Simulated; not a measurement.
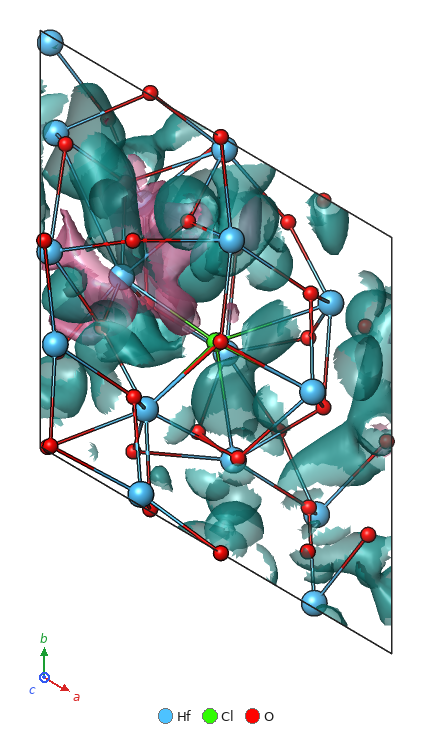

Figure. Cl on an oxygen site in HfO2 (48-site supercell, charge +1 at the neutral defect's positions). Change of density from the neutral defect, for each electron removed, positive where density is lost: teal surfaces at +0.004 and pink ones at −0.004 1/Å³, in the supercell (defect at the centre) seen along the c axis (the regions close to the nuclei are left out). Cores are masked to 1.0 Å (Hf), 0.7 Å (Cl) and 0.6 Å (O).

Host space group Pca2_1; k mesh 2×2×2, Gaussian smearing of 0.05 eV; spin-polarised; the charge is compensated by a uniform background, with no correction for the cell's size. The host cell comes from a database of computed structures, not from a measurement. Periodic copies of the defect are only 8.8 Å apart, so its states may overlap. The defect started at one place with small seeded moments; other sites and spin states weren't tried.

Level of theory: DFT PBE, scalar-relativistic, plane waves, PAW.

Core electrons are frozen (PAW), so the fields are smoothed inside the atomic spheres.

**Where does the charge come from or go?**

The map is the change of the whole density, so it holds the host's screening as well as the carrier: about 15 % of it stands above the even share that like atoms far from the site hold, and about 25 % lies on the seven atoms within 2.8 Å of the site, out of 48. The largest shares are on one Hf atom 2.3 Å from the site (10 %).
- Shares are sums over atomic cells sized by the Bader volumes.
- The moment goes from 0.9 to 0.0 μB; a value that isn't whole means levels partly filled under the smearing.
- The moment changes by about one μB, so the electron removed is of one spin; this alone doesn't say whether it belongs to the defect or to a host band.
- The neutral cell has no gap at its Fermi level: its highest electrons sit in a partly filled band, so moments needn't be whole; PBE's narrow gaps, its spreading of carriers and the small cell can add to this.

Cost: 4 timed runs behind this (inputs of 48 atoms) took 25 s to 21 min of wall time each, on 4 threads of Arm Neoverse V1. Launch command: `dft run input.yaml --threads 4 --pin off --max-ram 10240MiB --backend cpu --events-out ev --progress --plain --runs-dir out`. The machines were shared, and the program was a development build.
